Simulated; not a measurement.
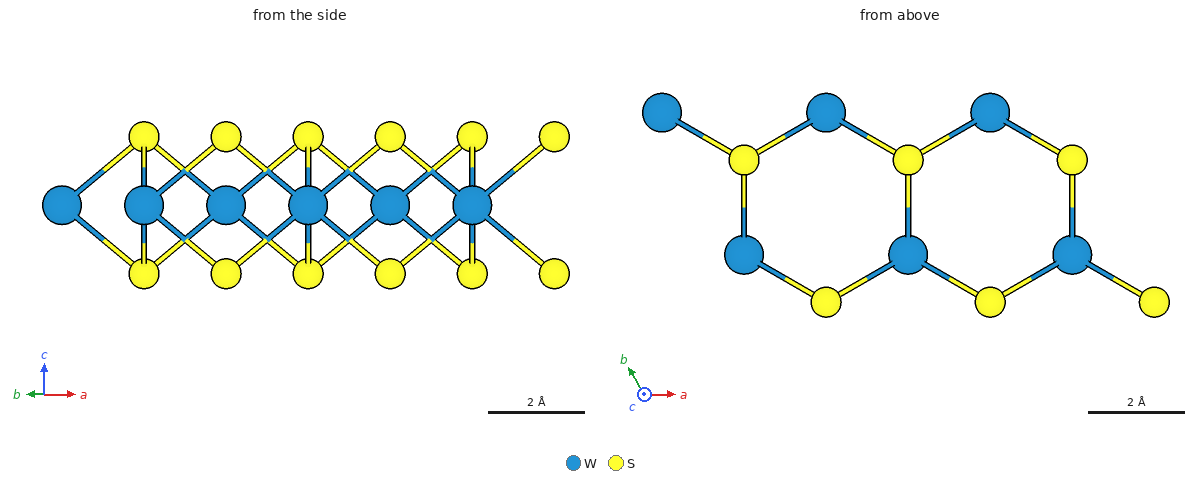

A ball-and-stick picture of a periodic sheet, seen from the side and from above. The surface normal points up in side views; the vacuum is left out. 3×2 cells are drawn in the plane, with atoms at the edges repeated.

The cell holds 1 W, 2 S.

Q: With which atoms do the two faces end?

A: The top face ends in S, the bottom face in S. The two faces are alike.

Q: How far does the slab extend along the normal?

A: About 2.9 Å from the lowest to the highest atom.

Q: Go down through the slab and list the planes.

A: Three planes: S / W / S.

Q: How are the atoms coordinated and connected?

A: The neighbours of W are six S in a distorted trigonal prismatic arrangement at about 2.4 Å. Around each S lie three W in a trigonal pyramidal arrangement at about 2.4 Å. Not all metal-metal contacts are counted. The bonds build WS2 layers parallel to the surface.

Starting structure: a structure listed in the Materials Project. The cell was then strained or its atoms displaced on purpose. A calculation with the program used it as input.

At this level of theory the run's own cell isn't at rest (forces up to 1.0 eV/Å), so its distances can differ from those at equilibrium, the more so the softer the solid.

Run time: the r2SCAN single point behind this (3 atoms in its input) needed 56 s of wall time on one thread of AMD EPYC (Zen 3), with a peak memory of 0.75 GiB. The command was `dft run input.yaml --threads 1 --pin off --max-ram 2560MiB --backend cpu --events-out ev --progress --plain --runs-dir out`. The host was shared, and the program was a development build.
